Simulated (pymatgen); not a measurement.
# Neutron powder lines of NdNiC₂

NdNiC₂ is orthorhombic, space group Amm2 (No. 38). What is shown is a simulation from the crystal structure: neutrons of 1.622 Å, from 0° to 70°, kinematic theory, B factors of 1.0 to 2.2 Å². Lines under 0.5 % of the strongest are left out.

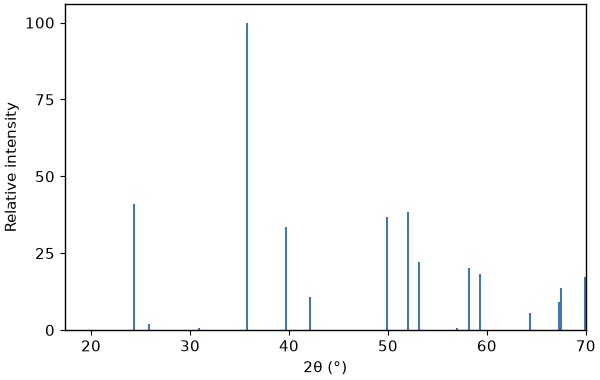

**What d belongs to the highest line, at 2θ = 35.81°?** d = λ / (2 sin θ) = 1.6220 / (2 × sin 17.905°) = 2.638 Å; the planes are (111).

**Where would the line at 51.98° stand with neutrons of 1.8 Å?** The spacing stays at 1.851 Å, so sin θ = 1.8 / (2 × 1.851) = 0.4865 and 2θ = 58.2°.

Run time: 1.5 s on 1 thread of Arm Neoverse V1, shared host (pymatgen, neutron powder pattern, NdNiC2).
